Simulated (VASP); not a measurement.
## CaCo2As2: cell size against the level of theory

Which functional gives the lattice of CaCo2As2 as experiment finds it, and is a dearer one worth its cost? The levels: LDA, PBEsol, r2SCAN, r2SCAN + rVV10, BLYP + D3(BJ), optB88-vdW and AM05. The start is a computed cell from the Materials Project.

Program: VASP 6.6.1. Level of theory: LDA, spin-polarised from a ferromagnetic start; plane waves and PAW (Ca_sv, Co, As), in the first sound run; inputs show where later runs differ. Results are calculated unless marked as measured.

Experimental background.

For CaCo2As2, ThCr2Si2-type collapsed tetragonal (bulk crystal), “Crystallographic, Electronic, Thermal and Magnetic Properties of Single-Crystal SrCo2As2” (2013, arxiv:1306.5222) quotes earlier work: lattice constant c 10.2732 ± 0.0006 Å [literature value quoted in a comparison table; measurement temperature not stated].

This is a report of a sequence of runs, with most program output left out.

## Step 1: The structure

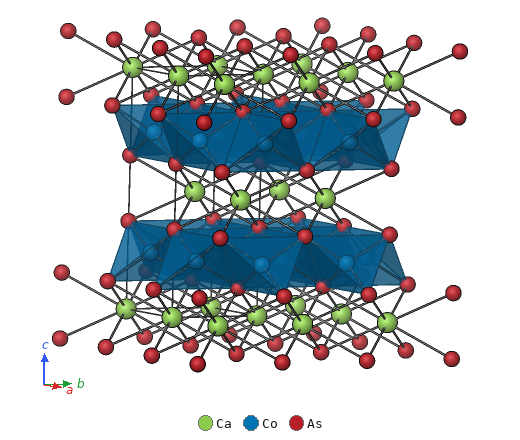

The cell as given, slightly off an axis (calcium green, cobalt blue, arsenic red). 2×2×1 cells are drawn. This picture shows the conventional cell, with its axes. Some periodic images of atoms are drawn too.

Coordinates:

```
Ca Co As
1.0
    -2.00436    2.00436    5.04701
     2.00436   -2.00436    5.04701
     2.00436    2.00436   -5.04701
Ca Co As
1 2 2
Direct
  0.00000 0.00000 0.00000
  0.75000 0.25000 0.50000
  0.25000 0.75000 0.50000
  0.36348 0.36348 0.00000
  0.63652 0.63652 0.00000
```

## Step 2: Magnetic order: ferromagnetic

The properties of a magnet depend on its order, so a few collinear patterns are compared first on the cell as listed, beginning with all moments parallel. LDA, the lowest rung, knows the local density alone.

Contents of INCAR:

```
SYSTEM = CaCo2As2
PREC = Accurate
ENCUT = 400
EDIFF = 1E-06
NELM = 100
ISMEAR = -1
SIGMA = 0.05
LREAL = .FALSE.
ALGO = Normal
GGA = CA
NBANDS = 30
ISPIN = 2
MAGMOM = 0 2 2 0 0
LASPH = .TRUE.
LMAXMIX = 4
LORBIT = 11
LWAVE = .FALSE.
LCHARG = .FALSE.
KPAR = 8
ISIF = 2
```

Contents of POSCAR:

```
CaCo2As2
1.0
   -2.0043614094      2.0043614094      5.0470084001
    2.0043614094     -2.0043614094      5.0470084001
    2.0043614094      2.0043614094     -5.0470084001
Ca Co As
1 2 2
Direct
    0.0000000000      0.0000000000      0.0000000000
    0.7500000000      0.2500000000      0.5000000000
    0.2500000000      0.7500000000      0.5000000000
    0.3634838400      0.3634838400      0.0000000000
    0.6365161600      0.6365161600      0.0000000000
```

Contents of KPOINTS:

```
Automatic mesh
0
Gamma
8 8 8
0 0 0
```

The projector-augmented-wave data sets are Ca_sv, Co and As (PBE family, release 64).

The run is started by

```sh
$ mpirun -np 8 vasp_std
```

The job ended after 73 s (8 MPI ranks of Intel Xeon Platinum 8375C at 2.90GHz (Ice Lake), shared host; peak memory 2.6 GiB).

The PAW data sets were made with PBE, though LDA sets exist; this is a small mismatch. At this level the cell is under a tension of 5.9 GPa, so at these settings it is away from equilibrium.

This step gave:

- SCF cycles: 14
- electrons: 38
- bands: 30
- irreducible k-points: 59
- symmetry operations: 16
- free energy (TOTEN): -32.86 eV
- energy at zero smearing: -32.85 eV
- Fermi energy: 6.966 eV
- pressure: -5.873 GPa
- moment of the cell, from the last line of the log: 1.215 μB
- metallic: yes

Spin moment in the PAW sphere by atom:

```tsv
atom	spin moment in the PAW sphere (μB)
Ca1	0.008
Co2	0.585
Co3	0.585
As4	0.006
As5	0.006
```

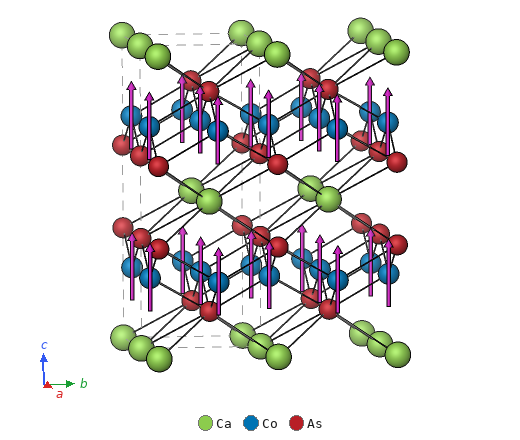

Spin moment in the PAW sphere as arrows, the longest 0.585 μB. Up and down stand for the sign. Arrows give size and sign along the axis of quantisation, drawn up and down the page. 2×2×1 conventional cells are drawn. Some periodic images of atoms are drawn too.

The run ends ferromagnetic with a largest moment of 0.58 μB, and the mesh shows no gap.

## Step 3: Magnetic order: antiferromagnetic within the cell

This step: LDA, spin-polarised from an antiferromagnetic start; plane waves and PAW (Ca_sv, Co, As) (VASP 6.6.1).

Next, a pattern with opposite moments.

Edit INCAR of step 2 so:

```diff
@@ -10,5 +10,5 @@
 GGA = CA
-NBANDS = 30
+NBANDS = 27
 ISPIN = 2
-MAGMOM = 0 2 2 0 0
+MAGMOM = 0 2 -2 0 0
 LASPH = .TRUE.
```

POSCAR is that of step 2.

KPOINTS is that of step 2.

The run is started by

```sh
$ mpirun -np 8 vasp_std
```

Elapsed: 77 s, on 8 MPI ranks; peak memory 2.6 GiB.

At this level the cell is under a tension of 6.3 GPa, so at these settings it is away from equilibrium.

Numbers from this step:

```
SCF cycles              : 15
bands                   : 27
free energy (TOTEN)     : -32.83 eV
energy at zero smearing : -32.80 eV
Fermi energy            : 6.969 eV
pressure                : -6.294 GPa
```

Spin moment in the PAW sphere by atom:

```tsv
atom	spin moment in the PAW sphere (μB)
Ca1	0.0000
Co2	0.0010
Co3	-0.0010
As4	0.0000
As5	0.0000
```

Force by atom:

```tsv
atom	x (eV/Å)	y (eV/Å)	z (eV/Å)	size
Ca1	0.000	0.000	0.000	0.000
Co2	0.000	0.000	0.000	0.000
Co3	0.000	0.000	0.000	0.000
As4	0.000	0.000	-0.115	0.115
As5	0.000	0.000	0.115	0.115
```

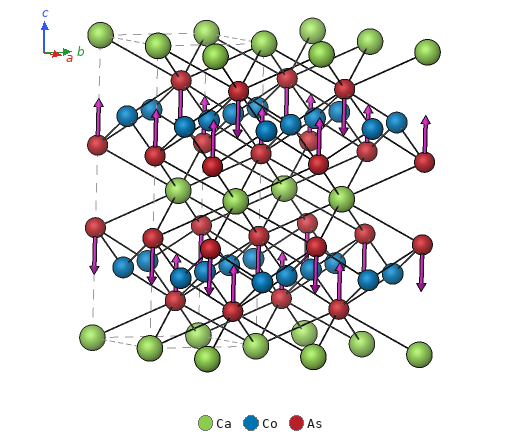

Force as arrows, the longest 0.115 eV/Å. 2×2×1 conventional cells are drawn. Some periodic images of atoms are drawn too.

The energy lies +9.8 meV an atom from the first pattern. The moments fall under 0.1 μB, and the mesh shows no gap.

## Step 4: Magnetic order: antiferromagnetic, q = (0, 0, 1/2)

System of this step: CaCo2As2. It takes space group I4/mmm (No. 139, tetragonal). The conventional cell has a = 4.009 Å, b = 4.009 Å, c = 10.094 Å, α = 90.00°, β = 90.00°, γ = 90.00°. Nearest to Ca lie 10 As at 3.15 to 3.67 Å and 8 Co at 3.22 Å. Co has 4 As at 2.31 Å and 4 Co at 2.83 Å and 4 Ca at 3.22 Å nearest. As has 4 Co at 2.31 Å and 5 As at 2.76 to 3.64 Å and 5 Ca at 3.15 to 3.67 Å nearest. Farther neighbours are not listed.

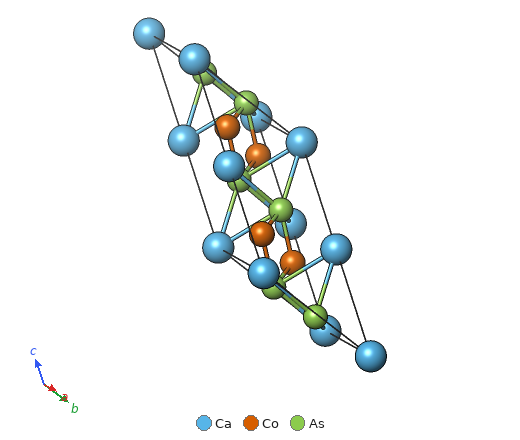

The cell of this step (calcium blue, cobalt orange, arsenic green). Bonds to atoms that aren't drawn are left out. Some periodic images of atoms are drawn too.

Next, a pattern with opposite moments, which needs a doubled cell; q is given in the reciprocal vectors of the primitive cell.

Edit INCAR of step 3 so:

```diff
@@ -10,5 +10,5 @@
 GGA = CA
-NBANDS = 27
+NBANDS = 53
 ISPIN = 2
-MAGMOM = 0 2 -2 0 0
+MAGMOM = 0 0 2 -2 2 -2 0 0 0 0
 LASPH = .TRUE.
```

Contents of POSCAR:

```
CaCo2As2
1.0
   -2.0043614094      2.0043614094      5.0470084001
    2.0043614094     -2.0043614094      5.0470084001
    4.0087228188      4.0087228188    -10.0940168002
Ca Co As
2 4 4
Direct
    0.0000000000      0.0000000000      0.0000000000
    0.0000000000      0.0000000000      0.5000000000
    0.7500000000      0.2500000000      0.2500000000
    0.7500000000      0.2500000000      0.7500000000
    0.2500000000      0.7500000000      0.2500000000
    0.2500000000      0.7500000000      0.7500000000
    0.3634838400      0.3634838400      0.0000000000
    0.3634838400      0.3634838400      0.5000000000
    0.6365161600      0.6365161600      0.0000000000
    0.6365161600      0.6365161600      0.5000000000
```

Contents of KPOINTS:

```
Automatic mesh
0
Gamma
6 6 6
0 0 0
```

The run is started by

```sh
$ mpirun -np 8 vasp_std
```

Run time: 5.2 min. Hardware: 8 MPI ranks; peak memory 5 GiB.

At this level the cell is under a tension of 6.2 GPa, so at these settings it is away from equilibrium.

This step gave:

```yaml
scf_cycles: 17
electrons: 76
bands: 53
irreducible_k_points: 52
symmetry_operations: 8
free_energy_toten: -65.6551 eV
energy_at_zero_smearing: -65.6086 eV
fermi_energy: 6.981 eV
pressure: -6.162 GPa
```

Spin moment in the PAW sphere by atom:

```tsv
atom	spin moment in the PAW sphere (μB)
Ca1	0.000
Ca2	0.000
Co3	0.303
Co4	-0.303
Co5	0.303
Co6	-0.303
As7	0.000
As8	0.000
As9	0.000
As10	0.000
```

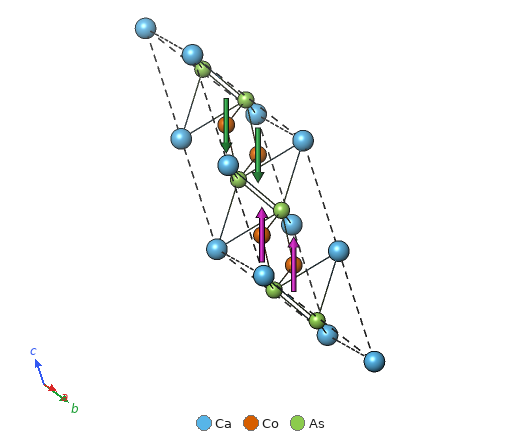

Spin moment in the PAW sphere as arrows, the longest 0.303 μB. Up and down stand for the sign. Arrows give size and sign along the axis of quantisation, drawn up and down the page. The two directions have two colours. Bonds to atoms that aren't drawn are left out. Some periodic images of atoms are drawn too.

Force by atom:

```tsv
atom	x (eV/Å)	y (eV/Å)	z (eV/Å)	size
Ca1	0.000	0.000	0.000	0.000
Ca2	0.000	0.000	0.000	0.000
Co3	0.000	0.000	0.000	0.000
Co4	0.000	0.000	0.000	0.000
Co5	0.000	0.000	0.000	0.000
Co6	0.000	0.000	0.000	0.000
As7	0.000	0.000	-0.103	0.103
As8	0.000	0.000	-0.103	0.103
As9	0.000	0.000	0.103	0.103
As10	0.000	0.000	0.103	0.103
```

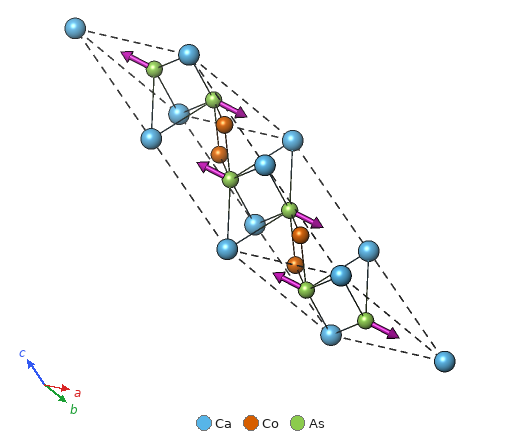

Force as arrows, the longest 0.103 eV/Å. Bonds to atoms that aren't drawn are left out. Some periodic images of atoms are drawn too.

The energy lies +9.2 meV an atom from the first pattern. The run ends antiferromagnetic with a largest moment of 0.30 μB, and the mesh shows no gap.

## Step 5: Magnetic order: antiferromagnetic, q = (1/2, 1/2, 1/2)

INCAR is that of step 4.

Contents of POSCAR:

```
CaCo2As2
1.0
   -4.0087228188      4.0087228188     10.0940168002
    0.0000000000      0.0000000000     10.0940168002
    0.0000000000      4.0087228188      0.0000000000
Ca Co As
2 4 4
Direct
    0.0000000000      0.0000000000      0.0000000000
    0.5000000000      0.0000000000      0.0000000000
    0.0000000000      0.2500000000      0.5000000000
    0.5000000000      0.2500000000      0.5000000000
    0.5000000000      0.7500000000      0.5000000000
    0.0000000000      0.7500000000      0.5000000000
    0.0000000000      0.3634838400      0.0000000000
    0.5000000000      0.3634838400      0.0000000000
    0.0000000000      0.6365161600      0.0000000000
    0.5000000000      0.6365161600      0.0000000000
```

Contents of KPOINTS:

```
Automatic mesh
0
Gamma
8 8 8
0 0 0
```

The run is started by

```sh
$ mpirun -np 8 vasp_std
```

It took 7.6 min on 8 MPI ranks; peak memory 6.4 GiB.

At this level the cell is under a tension of 6.0 GPa, so at these settings it is away from equilibrium.

Numbers from this step:

```yaml
scf_cycles: 15
irreducible_k_points: 75
symmetry_operations: 16
free_energy_toten: -65.7203 eV
energy_at_zero_smearing: -65.6935 eV
fermi_energy: 6.967 eV
pressure: -6.019 GPa
```

Spin moment in the PAW sphere by atom:

```tsv
atom	spin moment in the PAW sphere (μB)
Ca1	0.000
Ca2	0.000
Co3	0.556
Co4	-0.556
Co5	0.556
Co6	-0.556
As7	0.006
As8	-0.006
As9	-0.006
As10	0.006
```

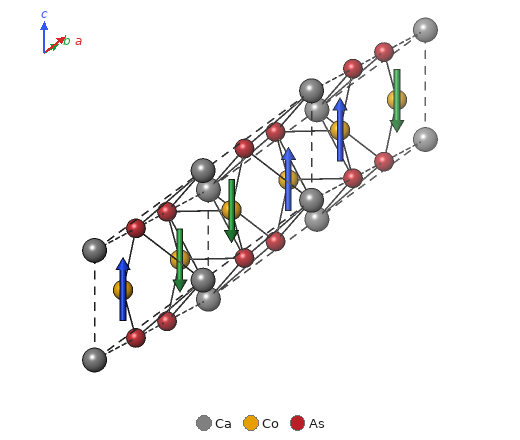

Spin moment in the PAW sphere as arrows, the longest 0.556 μB. Up and down stand for the sign. Arrows give size and sign along the axis of quantisation, drawn up and down the page. The two directions have two colours. Bonds to atoms that aren't drawn are left out. Some periodic images of atoms are drawn too.

The energy lies +0.8 meV an atom from the first pattern. The run ends antiferromagnetic with a largest moment of 0.56 μB, and the mesh shows no gap.

## Step 6: Magnetic order: antiferromagnetic, q = (1/2, 0, 0)

INCAR is that of step 5.

Contents of POSCAR:

```
CaCo2As2
1.0
   -4.0087228188      4.0087228188     10.0940168002
    2.0043614094     -2.0043614094      5.0470084001
    2.0043614094      2.0043614094     -5.0470084001
Ca Co As
2 4 4
Direct
    0.0000000000      0.0000000000      0.0000000000
    0.5000000000      0.0000000000      0.0000000000
    0.3750000000      0.2500000000      0.5000000000
    0.8750000000      0.2500000000      0.5000000000
    0.1250000000      0.7500000000      0.5000000000
    0.6250000000      0.7500000000      0.5000000000
    0.1817419200      0.3634838400      0.0000000000
    0.6817419200      0.3634838400      0.0000000000
    0.3182580800      0.6365161600      0.0000000000
    0.8182580800      0.6365161600      0.0000000000
```

KPOINTS is that of step 5.

The run is started by

```sh
$ mpirun -np 8 vasp_std
```

Run time: 15 min. Hardware: 8 MPI ranks; peak memory 9.9 GiB; 2 h of CPU time.

This step gave:

```
SCF cycles              : 20
irreducible k-points    : 150
symmetry operations     : 4
free energy (TOTEN)     : -65.6530 eV
energy at zero smearing : -65.6011 eV
Fermi energy            : 6.970 eV
pressure                : -6.308 GPa
```

The spin moment in the PAW sphere vanishes on all atoms.

Force by atom:

```tsv
atom	x (eV/Å)	y (eV/Å)	z (eV/Å)	size
Ca1	0.000	0.000	0.000	0.000
Ca2	0.000	0.000	0.000	0.000
Co3	0.000	0.000	0.007	0.007
Co4	0.000	0.000	0.007	0.007
Co5	0.000	0.000	-0.007	0.007
Co6	0.000	0.000	-0.007	0.007
As7	0.000	0.000	-0.120	0.120
As8	0.000	0.000	-0.120	0.120
As9	0.000	0.000	0.120	0.120
As10	0.000	0.000	0.120	0.120
```

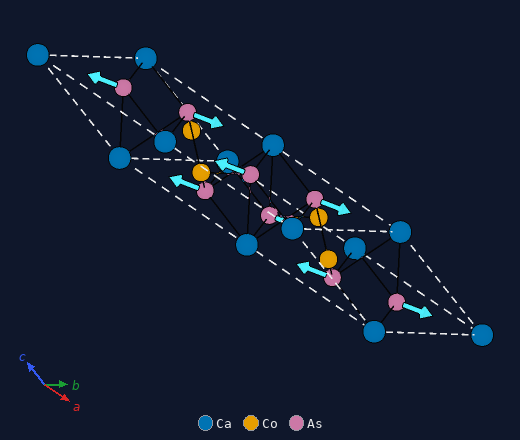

Force as arrows, the longest 0.120 eV/Å. Bonds to atoms that aren't drawn are left out. Some periodic images of atoms are drawn too.

The energy lies +10.0 meV an atom from the first pattern. The moments fall under 0.1 μB, and the mesh shows no gap.

## Step 7: The orders side by side

This step: collinear orders at LDA; plane waves and PAW (VASP 6.6.1).

No new run; the numbers come from the runs before.

Patterns, by row:

```tsv
start	atoms	energy less that of the first (meV/atom)	largest site moment (μB)	end state
ferromagnetic	5	0	0.58	ferromagnetic
antiferromagnetic within the cell	5	9.8	0	non-magnetic
antiferromagnetic, q = (0, 0, 1/2)	10	9.2	0.3	antiferromagnetic
antiferromagnetic, q = (1/2, 1/2, 1/2)	10	0.8	0.56	antiferromagnetic
antiferromagnetic, q = (1/2, 0, 0)	10	10	0	non-magnetic
```

The session goes on in the lowest magnetic state found: ferromagnetic. The next one lies 0.8 meV an atom higher. Differences this small don't decide the order on unrelaxed cells.

## Step 8: Relaxation with LDA

This step: LDA, spin-polarised from a ferromagnetic start; plane waves and PAW (Ca_sv, Co, As) (VASP 6.6.1).

System of this step: CaCo2As2. It takes space group I4/mmm (No. 139, tetragonal). The conventional cell has a = 4.009 Å, b = 4.009 Å, c = 10.094 Å, α = 90.00°, β = 90.00°, γ = 90.00°. Nearest to Ca lie 10 As at 3.15 to 3.67 Å and 8 Co at 3.22 Å. Nearest to Co lie 4 As at 2.31 Å and 4 Co at 2.83 Å and 4 Ca at 3.22 Å. As has 4 Co at 2.31 Å and 5 As at 2.76 to 3.64 Å and 5 Ca at 3.15 to 3.67 Å nearest. Farther neighbours are not listed.

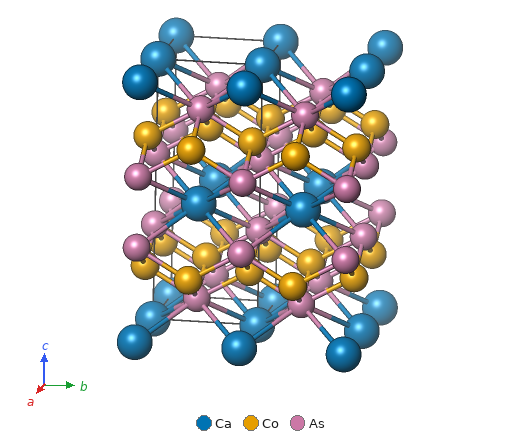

The cell of this step (calcium blue, cobalt orange, arsenic pink). 2×2×1 conventional cells are drawn. Some periodic images of atoms are drawn too.

The start need not lie at this functional's minimum. ISIF = 3 frees volume, shape and positions, and EDIFFG sets the threshold on forces and stress at which the search stops.

Contents of INCAR:

```
SYSTEM = CaCo2As2
PREC = Accurate
ENCUT = 520
EDIFF = 1E-06
NELM = 100
ISMEAR = -1
SIGMA = 0.05
LREAL = .FALSE.
ALGO = Normal
GGA = CA
NBANDS = 28
ISPIN = 2
MAGMOM = 0.01 0.58 0.58 0.01 0.01
LASPH = .TRUE.
LMAXMIX = 4
LORBIT = 11
LWAVE = .FALSE.
LCHARG = .FALSE.
KPAR = 8
IBRION = 2
NSW = 60
ISIF = 3
EDIFFG = -0.01
```

Contents of POSCAR:

```
CaCo2As2
1.0
   -2.0043614094      2.0043614094      5.0470084001
    2.0043614094     -2.0043614094      5.0470084001
    2.0043614094      2.0043614094     -5.0470084001
Ca Co As
1 2 2
Direct
    0.0000000000      0.0000000000      0.0000000000
    0.7500000000      0.2500000000      0.5000000000
    0.2500000000      0.7500000000      0.5000000000
    0.3634838400      0.3634838400      0.0000000000
    0.6365161600      0.6365161600      0.0000000000
```

KPOINTS is that of step 6.

The run is started by

```sh
$ mpirun -np 8 vasp_std
```

Elapsed: 9.5 min, on 8 MPI ranks; peak memory 3.7 GiB; 76 min of CPU time.

The magnetic order is the lowest of the few collinear ones that converged above; longer or canted patterns were not tried. The run keeps the 16 symmetry operations of its start, so it cannot find a distortion of lower symmetry.

Relaxation path:

```tsv
step	energy less that of the first step (eV)	largest force (eV/Å)	pressure (GPa)	volume (Å³)
1	0.0000	0.0408	-5.76	81.10
2	-0.0241	0.9115	5.75	74.44
3	-0.0745	0.4499	0.06	77.32
4	-0.0888	0.2215	-0.01	76.87
5	-0.0936	0.0118	-0.01	76.44
6	-0.0936	0.0210	0.01	76.43
7	-0.0939	0.0110	0.06	76.42
8	-0.0940	0.0016	0.12	76.41
9	-0.0940	0.0204	-0.14	76.59
10	-0.0940	0.0091	-0.06	76.50
```

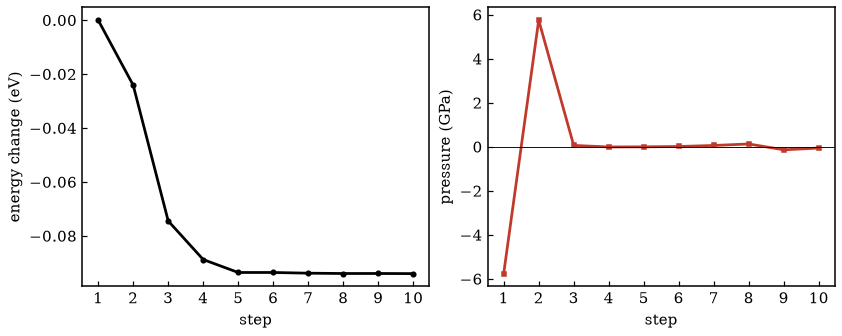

Energy and pressure along the relaxation.

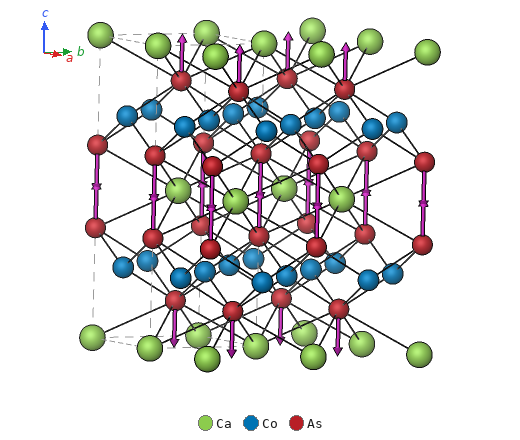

Displacements in the relaxation, exaggerated, measured against the changing cell; the longest in the cell stands for 0.04 Å. 2×2×1 conventional cells are drawn. Some periodic images of atoms are drawn too.

```tsv
conventional cell, symmetrised	before	after	change
a (Å)	4.009	3.903	-2.6 %
b (Å)	4.009	3.903	-2.6 %
c (Å)	10.094	10.042	-0.5 %
volume (Å³/atom)	16.22	15.30	-5.7 %
```

The atoms that moved most (Å, as changes of fractional coordinates times the final cell):

```tsv
atom	dx	dy	dz	length
As4	0.000	0.000	0.038	0.038
As5	0.000	0.000	-0.038	0.038
```

Final coordinates:

```
Ca Co As
1.0
    -1.95160    1.95160    5.02125
     1.95160   -1.95160    5.02125
     1.95160    1.95160   -5.02125
Ca Co As
1 2 2
Direct
  0.00000 0.00000 0.00000
  0.75000 0.25000 0.50000
  0.25000 0.75000 0.50000
  0.36725 0.36725 0.00000
  0.63275 0.63275 0.00000
```

This step gave:

| Property | Result |
| --- | --- |
| electrons | 38 |
| bands | 28 |
| irreducible k-points | 59 |
| symmetry operations | 16 |
| free energy (TOTEN) | -32.95 eV |
| energy at zero smearing | -32.94 eV |
| Fermi energy | 7.572 eV |
| pressure | -0.06170 GPa |
| moment of the cell, from the last line of the log | 1.020 μB |
| SCF cycles over all ionic steps | 83 |

Spin moment in the PAW sphere by atom:

```tsv
atom	spin moment in the PAW sphere (μB)
Ca1	0.008
Co2	0.491
Co3	0.491
As4	0.006
As5	0.006
```

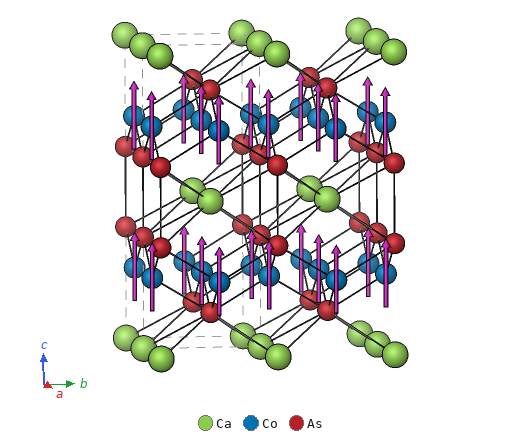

Spin moment in the PAW sphere as arrows, the longest 0.491 μB. Up and down stand for the sign. Arrows give size and sign along the axis of quantisation, drawn up and down the page. 2×2×1 conventional cells are drawn. Some periodic images of atoms are drawn too.

It ends with a largest force of 0.009 eV/Å and a pressure of -0.06 GPa. The conventional cell has a = 3.903 and c = 10.042 Å. The largest moment is 0.49 μB.

(Part 1 of 2 ends here.)

[Lines on the potential files, build, host, timing and source positions are cut from VASP's logs without a mark.]

[Logs are printed without paths, hosts, clocks, repeated set-up lines and the standing remarks that a program may print on its own settings, such as how far it seeks lower states.]

[Hosts, paths, dates, database ids (printed as entryN), source tags and the programs' standing remarks are cut or masked in the printed files.]

[A measured line is paired with the nearest computed mode of its activity, which favours agreement.]

[In band tables of VASP the shares of atoms and orbitals are scaled to a sum of 1 inside the atoms' spheres.]
